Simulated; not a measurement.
**Band-structure calculation, with input and output: Al$_{2}$B$_{3}$N$_{5}$**

System: Al$_{2}$B$_{3}$N$_{5}$ (Cm, 10 atoms in the cell).
Method: DFT PBE, scalar-relativistic, plane waves, PAW, no spin polarisation.

The structure was made by a generator, so it may or may not be a known phase. Figures and captions count atoms from 1; the log counts them from 0 in places.

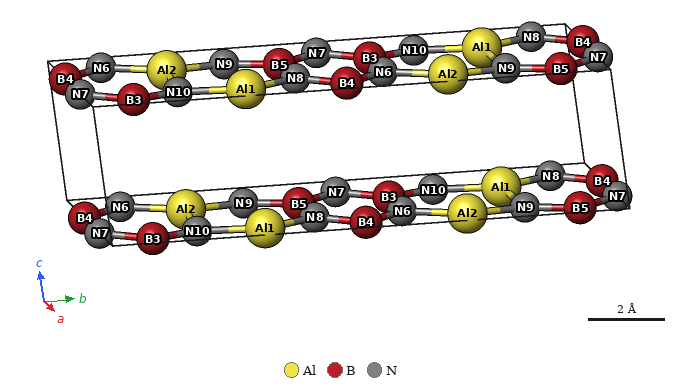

Figure 1. The structure (ball-and-stick view of the cell 2 times as large as that of the calculation, set on its symmetry axes, seen slightly off an axis; atoms are numbered from 1 in the order of the input). Near neighbours in the crystal (not all of them lie inside the picture): Al has 3 N at 1.78 to 1.81 Å; B has 3 N at 1.45 to 1.53 Å; N has 1 Al at 1.78 Å and 2 B at 1.45 to 1.46 Å; N has 3 B at 1.49 to 1.53 Å; N has 2 Al at 1.79 to 1.81 Å and 1 B at 1.47 Å.

## Input
```yaml
crystal:
  lattice:
    - [2.3202260988, -7.0854550872, -0.0128625464]
    - [2.3202260988, 7.0854550872, -0.0128625464]
    - [-1.9488581004, 0.0, 3.298582904]
  atoms:
    - { symbol: Al, position: [0.796301981, 0.4054243124, 0.9858959938] }
    - { symbol: Al, position: [0.4054243124, 0.796301981, 0.9858959938] }
    - { symbol: B, position: [0.0158552389, 0.1903243368, 0.0036022145] }
    - { symbol: B, position: [0.6106139484, 0.6106139484, 0.9995693904] }
    - { symbol: B, position: [0.1903243368, 0.0158552389, 0.0036022145] }
    - { symbol: "N", position: [0.7021478817, 0.8711111215, 0.9990294232] }
    - { symbol: "N", position: [0.2825257494, 0.2825257494, 0.0023049083] }
    - { symbol: "N", position: [0.8711111215, 0.7021478817, 0.9990294232] }
    - { symbol: "N", position: [0.4148941248, 0.048636255, 0.0172876191] }
    - { symbol: "N", position: [0.048636255, 0.4148941248, 0.0172876191] }
basis:
  ecutwfc: 420
kpoints:
  mp_grid: { grid: [6, 6, 8] }
  band_path:
    path:
      - [[0.0, 0.0, 0.0], [-0.5, 0.5, 0.0], [-0.5, 0.5, -0.5], [0.0, 0.0, -0.5], [0.0, 0.0, 0.0]]
      - [[0.0, 0.5, -0.5], [0.0, 0.0, 0.0], [0.0, 0.5, 0.0]]
    npoints: 14
hamiltonian:
  xc: pbe
scf:
  occupations: { method: gaussian, width: 0.02 }
  n_extra_bands: 25
output:
  forces: true
  stress: true
  eigenvalues: true
  populations: true
  dos: { projected: true, de: 0.02, nscf_kmesh: { grid: [9, 9, 12] } }
  bader: true
  write_density: true
  write_potential: true
  elf: true
  volumetric_format: npy
```

Run on 1 thread of AMD EPYC (Zen 5), 192 GiB of memory available, shared host.

Launched with:
```bash
dft run input.yaml --threads 1 --pin off --max-ram 2560MiB --backend cpu --events-out ev --progress --plain --runs-dir out
```

## What the program printed
```
scf.n_extra_bands = 25 over 20 filled bands (N_el = 40.0): the run solves 45 bands
Engine: dft, x86_64-unknown-linux-gnu
Pseudopotentials: kind: paw
Pseudopotential: Al, paw, valence charge 3, recommended cutoff 420 eV (normal), Al.paw
Pseudopotential: B, paw, valence charge 3, recommended cutoff 420 eV (normal), B.paw
Pseudopotential: N, paw, valence charge 5, recommended cutoff 420 eV (normal), N.paw
Functional definition: PBE
  parameter kappa = 0.804
  parameter beta = 0.06672455060314922
  exchange = pbe_x(kappa = kappa, mu = beta*pi^2/3)
  correlation = pbe_c(beta = beta)
Crystal: 10 atoms, lattice volume = 108.101 Å³
Basis set: ecut = 420 eV, 2125 PW (Γ), exchange–correlation on 100×100×54 points (8 copies of the dense FFT grid, shifted against one another)
Bands: 45, of which v1, the nominal top of the filled ones, is band 20 counted from 1 (19 counted from 0)
Symmetry: 2 space group operations
Space group: Cm (ITA 8), of the structure as read, at distance tolerance 4.8e-5 Å
k-points: 89 of 288 (time reversal used)
Non-local potential: Al, projectors of the file, l = 0: 2, l = 1: 2, l = 2: 1
Non-local potential: B, projectors of the file, l = 0: 2, l = 1: 2, l = 2: 1
Non-local potential: N, projectors of the file, l = 0: 2, l = 1: 2, l = 2: 1
PAW form: soft (Blöchl's): semilocal exchange-correlation on the pseudo side does not see the compensation charge
PAW one-centre angular grid: Al, 110 points (default); XC on 64 Gauss nodes
PAW one-centre angular grid: B, 110 points (default); XC on 64 Gauss nodes
PAW one-centre angular grid: N, 110 points (default); XC on 64 Gauss nodes
Initial density: superposition of atomic densities (neutral atoms: chi_scale 0, normalization atom), corrected by the library's trained network
Initial wavefunctions: pseudopotential atomic-orbital guess
Functional: x = pbe(κ = 0.804, μ = 0.2195149727645171), c = pbe(β = 0.06672455060314922)
SCF iter   1: F=—  HF=-3472.287959 eV  |F-HF|=—  |Δ(HF+E_count)|=         —  Δρ=3.00e-3  dr2=1.89e-2  ethr=1.77e-3  ⟨swp⟩=5.8  Hψ=19557  notcnv=0  defer=768
preconditioner: auto → Resta (q_TF=auto, 2.312 Å⁻¹)  ε∞=2.7  [insulator: Δε(μ)=2.695 eV  Ē_g=17.487 eV  σ=0.020 eV  W_gap=1.00  n_scr=26 (ndim 8)  ℏωp=22.6 eV  f_vac=0.000  D(μ)=0.00/eV (n_scr^D=0)  ε∞_Penn≈2.7]
SCF iter   2: F=—  HF=-3472.287371 eV  |F-HF|=—  |Δ(HF+E_count)|=   5.89e-4  Δρ=1.58e-3  dr2=5.67e-3  ethr=4.73e-5  ⟨swp⟩=2.0  Hψ=5365  notcnv=0  defer=1577
SCF iter   3: F=—  HF=-3472.287111 eV  |F-HF|=—  |Δ(HF+E_count)|=   2.60e-4  Δρ=2.97e-4  dr2=1.61e-4  ethr=1.42e-5  ⟨swp⟩=2.5  Hψ=4093  notcnv=0  defer=1577
SCF iter   4: F=—  HF=-3472.287102 eV  |F-HF|=—  |Δ(HF+E_count)|=   8.66e-6  Δρ=7.71e-5  dr2=6.60e-6  ethr=4.03e-7  ⟨swp⟩=2.5  Hψ=4094  notcnv=0  defer=1577
SCF iter   5: F=—  HF=-3472.287240 eV  |F-HF|=—  |Δ(HF+E_count)|=   1.38e-4  Δρ=1.69e-5  dr2=2.66e-7  ethr=1.65e-8  ⟨swp⟩=2.2  Hψ=3978  notcnv=0  defer=1577
SCF iter   6: F=-3472.287241 eV  HF=-3472.287241 eV  |F-HF|=5.98e-9  |Δ(HF+E_count)|=   2.31e-7  Δρ=2.78e-6  dr2=8.58e-9  ethr=2.50e-10  ⟨swp⟩=17.0  Hψ=31609  notcnv=0
SCF 1 converged in 6 iterations: F = -3472.287241 eV  dr2 = 8.58e-9
  greatest PAW one-centre occupation: 0.796 electrons in one spin orbital (limit 2), on the N atom at site 7 (counted from 0), in its partial waves of l = 0
```

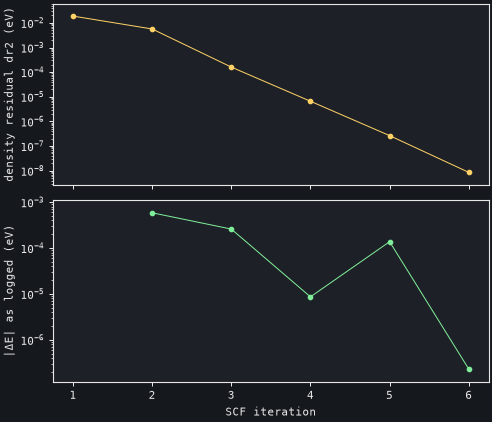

Figure 2. Convergence of the self-consistent field: density residual dr2 and size of the energy change against the SCF iteration. The residual falls at every step.

```
NSCF: frozen V_eff on 86 k-points
NSCF: frozen V_eff on 275 k-points
SCF converged after 6 iterations
Free energy (F): -3472.287241 eV
Harris-Foulkes:  -3472.287241 eV  (|F-HF|=5.98e-9)
Internal energy: -3472.287241 eV  (E = F + TS)
E sigma→0 (E₀):  -3472.287241 eV
Fermi energy:    6.271860 eV
--- Per-component energies (eV) ---
  E_band       = -59.413625
  E_kinetic    = 857.869312
  E_local      = -1674.417233  (includes V_loc(G=0)·N_el)
  E_nonlocal   = 284.752153
  E_hartree    = 570.341126
  E_xc         = -476.341706
  E_vxc        = -553.760547  (∫ρ·V_xc dr)
  E_paw        = -1810.357299  (= ΣΔE_a)
  E_vpaw       = -114.540389  (= ΣTr[D̂ρ^β])
  E_aug_tail   = 0.000500  (compensation charges beyond the density's cutoff)
  E_ewald      = -1224.134094
  E_smearing   = -0.000000  (= −TS)
  E_closure    = -0.000000  (closes the sum)
  Σ components = -3472.287241   (vs F -3472.287241, Δ=0.00e0)
--- Forces (eV/Å), atoms counted from 1 ---
  atom   1  Al    -0.00139596     0.00271207    -0.00250389
  atom   2  Al    -0.00139596    -0.00271207    -0.00250389
  atom   3  B      0.00098849    -0.00059183     0.00221247
  atom   4  B     -0.00223032     0.00000000    -0.00349991
  atom   5  B      0.00098849     0.00059183     0.00221247
  atom   6  N      0.00144549     0.00272656     0.00125325
  atom   7  N     -0.00012308     0.00000000     0.00065889
  atom   8  N      0.00144549    -0.00272656     0.00125325
  atom   9  N      0.00015872     0.00150358     0.00046852
  atom  10  N      0.00015872    -0.00150358     0.00046852
  max |Σ_I F_I| component: 4.01e-5 eV/Å
--- Stress (GPa, compression-positive) ---
        0.029186       0.000000      -0.017459
        0.000000       0.010771       0.000000
       -0.017448       0.000000      -0.018015
  P = ⅓ Tr σ = 0.0073 GPa (0.073 kbar)
--- Band table (eV; the first three rows and the last of 89) ---
  k-point 0: bands = ["-11.7776", "-10.0178", "-9.6305", "-9.0201", "-8.2688", "-2.9808", "-1.6153", "-1.1365", "-1.1362", "-0.5544", "1.0201", "1.7106", "1.8252", "1.8885", "3.2429", "3.5713", "3.6521", "3.8464", "4.3120", "4.3253", "7.5948", "8.5076", "9.5994", "10.3845", "11.3349", "11.6089", "12.1764", "13.3416", "13.8730", "15.1169", "15.5222", "15.8207", "16.3668", "16.5435", "16.7241", "16.9249", "18.0640", "18.2658", "18.3880", "18.7572", "19.7612", "19.9165", "20.7236", "21.0933", "22.4184"]
  k-point 1: bands = ["-11.7303", "-9.9832", "-9.5934", "-9.0424", "-8.2852", "-3.0219", "-1.6501", "-1.1496", "-1.1117", "-0.5658", "0.9958", "1.4033", "1.7180", "1.7745", "3.0589", "3.4755", "3.6692", "3.8501", "4.1895", "4.3188", "8.0504", "8.8237", "9.8231", "10.6160", "11.3801", "11.6128", "12.5475", "13.0103", "14.3661", "14.9552", "15.6712", "15.8204", "15.9840", "16.4998", "16.5965", "17.5596", "17.9856", "18.3010", "18.7931", "19.2408", "19.6530", "19.8904", "20.8357", "21.2069", "22.4081"]
  k-point 2: bands = ["-11.6121", "-9.8979", "-9.5018", "-9.0952", "-8.3245", "-3.1188", "-1.7351", "-1.1737", "-1.0503", "-0.5776", "0.4832", "0.9618", "1.6557", "1.6860", "2.5235", "2.8757", "3.6493", "3.8275", "4.3941", "4.5269", "8.7777", "9.6688", "10.4417", "11.0758", "11.3962", "11.7805", "12.8405", "13.1895", "14.7631", "14.9095", "15.4710", "15.8831", "16.2257", "16.3883", "16.4505", "17.9626", "18.1425", "18.9899", "19.1349", "19.4524", "20.0659", "20.3561", "20.4901", "21.7431", "22.2189"]
  k-point 88: bands = ["-11.3222", "-10.3030", "-9.2010", "-8.7439", "-8.4627", "-3.2913", "-1.9598", "-1.4967", "-1.4794", "-0.2631", "0.2997", "0.3804", "1.1279", "1.4121", "2.7670", "2.9939", "3.3643", "3.7926", "4.1343", "4.9035", "9.2563", "10.0892", "10.3219", "11.9221", "12.3963", "12.6471", "12.6818", "14.1395", "14.7310", "15.1963", "15.9862", "16.0476", "16.4339", "16.5188", "17.1857", "17.6061", "17.6130", "18.5826", "19.7626", "20.1193", "20.4687", "20.9575", "21.3353", "21.3850", "21.6243"]
--- Löwdin populations: 10 sites ---
  site symbol       q [e]
     0     Al      1.8244
     1     Al      1.8244
     2      B      2.6372
     3      B      2.6304
     4      B      2.6372
     5      N      5.5729
     6      N      5.3513
     7      N      5.5729
     8      N      5.8257
     9      N      5.8257
  spilling = 0.007446 (of n_electrons = 40.000000)
--- Bader charges: 10 sites ---
  site symbol  charge [e]  shift [e]
     0     Al      2.3890     0.0028
     1     Al      2.3890     0.0028
     2      B      2.1997     0.0005
     3      B      2.1965     0.0005
     4      B      2.1997     0.0005
     5      N     -2.2486     0.0015
     6      N     -2.1782     0.0004
     7      N     -2.2485     0.0015
     8      N     -2.3493     0.0018
     9      N     -2.3493     0.0018
  estimated error of the sums over rays = 4.9e-4 e
```

## File bader_charges.tsv
```
# site	symbol	x_ang	y_ang	z_ang	partial_charge_e	electrons	volume_ang3	relative_density_drop	shared_charge_e	partial_wave_shift_e
# quadrature_error_electrons = 4.9e-4
0	Al	0.8669	-2.7695	3.2366	2.38903	10.61097	5.13	-	2.38903	0.00278
1	Al	0.8669	2.7695	3.2366	2.38899	10.61101	5.14	-	2.38899	0.00278
2	B	0.4714	1.2362	0.0092	2.19972	2.80028	2.36	-	2.19972	0.00046
3	B	0.8855	0.0000	3.2815	2.19647	2.80353	2.39	-	2.19647	0.00048
4	B	0.4714	-1.2362	0.0092	2.19974	2.80026	2.36	-	2.19974	0.00046
5	N	1.7034	1.1972	3.2751	-2.24857	9.24857	17.42	-	-2.24857	0.00150
6	N	1.3066	0.0000	0.0003	-2.17825	9.17825	16.65	-	-2.17825	0.00036
7	N	1.7034	-1.1972	3.2751	-2.24851	9.24851	17.42	-	-2.24851	0.00150
8	N	1.0418	-2.5951	0.0511	-2.34934	9.34934	19.62	-	-2.34934	0.00179
9	N	1.0418	2.5951	0.0511	-2.34928	9.34928	19.62	-	-2.34928	0.00179
```

## File populations.tsv
```
# site	symbol	l	j	q
# orbitals = lowdin
# n_electrons = 40.000000
# spilling = 0.007446
0	Al	0_3S	-	0.564396
0	Al	1_3P	-	1.260045
1	Al	0_3S	-	0.564396
1	Al	1_3P	-	1.260045
2	B	0_2S	-	0.636973
2	B	1_2P	-	2.000245
3	B	0_2S	-	0.638895
3	B	1_2P	-	1.991482
4	B	0_2S	-	0.636973
4	B	1_2P	-	2.000245
5	N	0_2S	-	1.236565
5	N	1_2P	-	4.336289
6	N	0_2S	-	1.192260
6	N	1_2P	-	4.159060
7	N	0_2S	-	1.236565
7	N	1_2P	-	4.336289
8	N	0_2S	-	1.319981
8	N	1_2P	-	4.505736
9	N	0_2S	-	1.319981
9	N	1_2P	-	4.505736
```

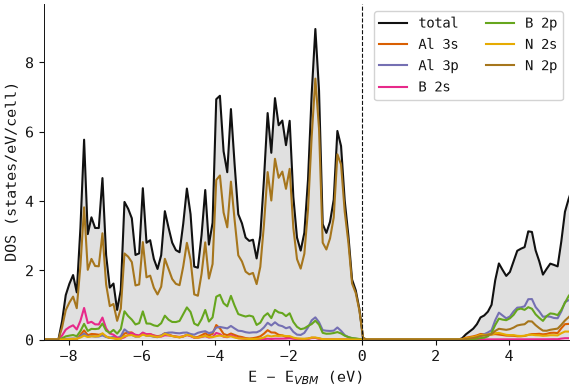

Figure 3. Density of states (projected on Löwdin-orthogonalised atomic shells), with energies from the valence-band top. There is a gap of 2.65 eV on the k-point mesh.

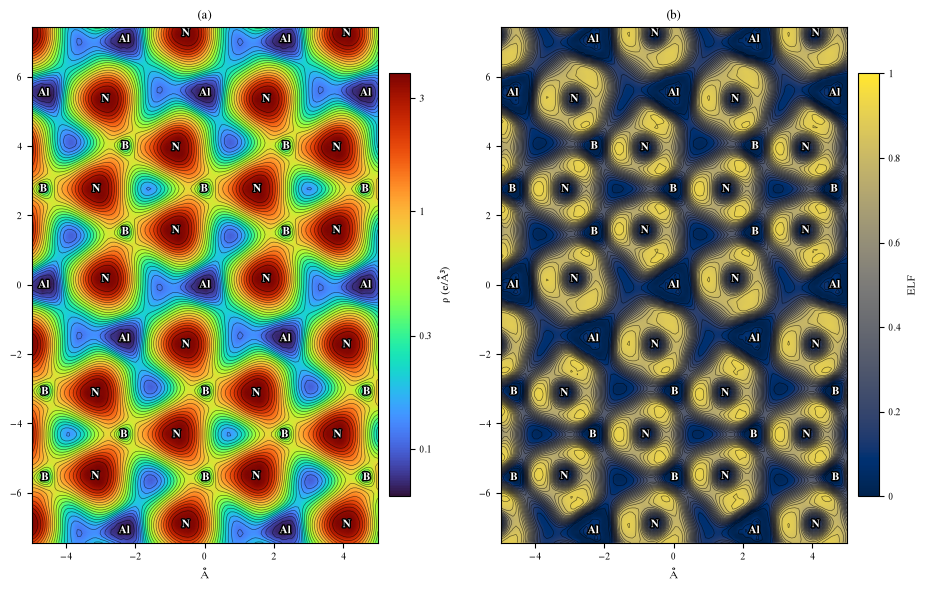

Figure 4. (a) valence pseudo-density; (b) ELF on the (001) plane of the conventional cell. The section cuts through Al, B and N sites. B–N (1.45 Å): the density is about 1.8 e/Å³ at the midpoint; the ELF peaks at about 0.95 between the atoms, which marks a polar covalent bond. Away from the nuclei the density in this plane falls to 0.1 e/Å³ at its lowest. The fields are those of the smooth PAW valence density.

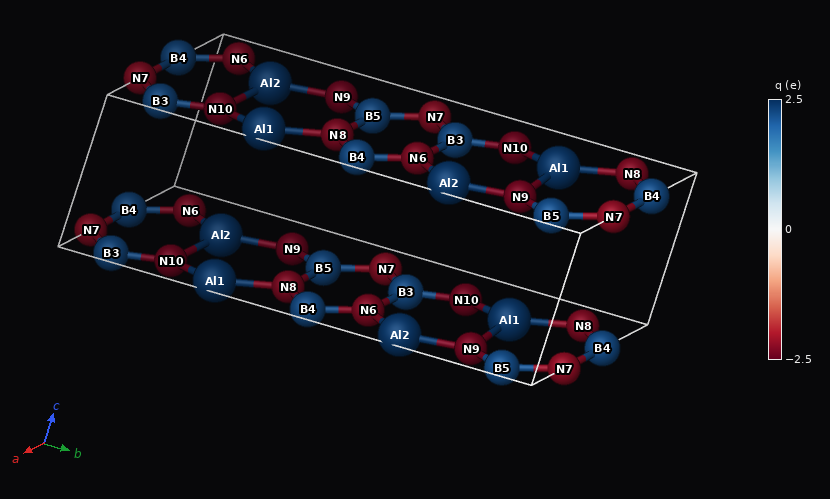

Figure 5. Bader charges, as the colour of each atom (ball-and-stick view of the cell 2 times as large as that of the calculation, set on its symmetry axes, seen at an oblique angle; atoms are numbered from 1 in the order of the input). By element: Al +2.39, B +2.20 and N −2.35 to −2.18 e.

## Results in brief

- outcome: converged
- space group (tolerance 0.01 Å): Cm (8)
- electrons treated: 40
- free energy: −3472.2872 eV
- Fermi energy: 6.272 eV
- gap on the k-point mesh: 2.65 eV
- gap on the band path: 2.65 eV
- pressure: 0.01 GPa
- largest force (length of the vector): 0.004 eV/Å
- wall time: 2.9 min
- peak memory: 0.97 GiB
